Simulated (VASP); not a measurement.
# Neighbours in BaMn₂Bi₂, shell by shell

BaMn₂Bi₂ in the tetragonal space group I4/mmm; a = 4.399 Å and c = 14.096 Å. This is the relaxed structure, by PBEsol in VASP.

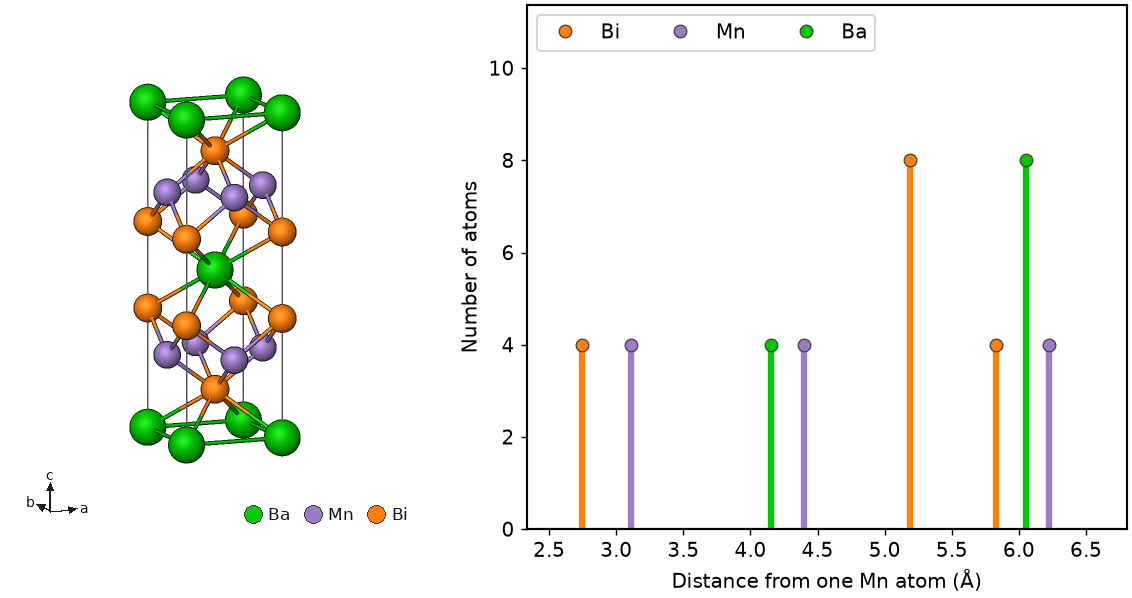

Counting outward from one Mn, the atoms come in shells: 4 Bi at 2.75 Å, 4 Mn at 3.11 Å, 4 Ba at 4.15 Å and 4 Mn at 4.40 Å. These are the distances at which a pair distribution function of the crystal peaks. The nearest other Mn atoms lie 3.11 Å away, 1.13 times as far as the first shell.

| distance (Å) | element | atoms |
| --- | --- | --- |
| 2.749 | Bi | 4 |
| 3.111 | Mn | 4 |
| 4.154 | Ba | 4 |
| 4.399 | Mn | 4 |
| 5.188 | Bi | 8 |
| 5.831 | Bi | 4 |
| 6.051 | Ba | 8 |
| 6.222 | Mn | 4 |

Cost of the run (VASP, cell relaxation, PBEsol, spin-polarised, BaMn2Bi2, 5 atoms, k-mesh 5×5×5, cutoff 400 eV): 3.2 min of wall time on 8 MPI ranks of Intel Xeon 6975P-C (Granite Rapids), shared host.
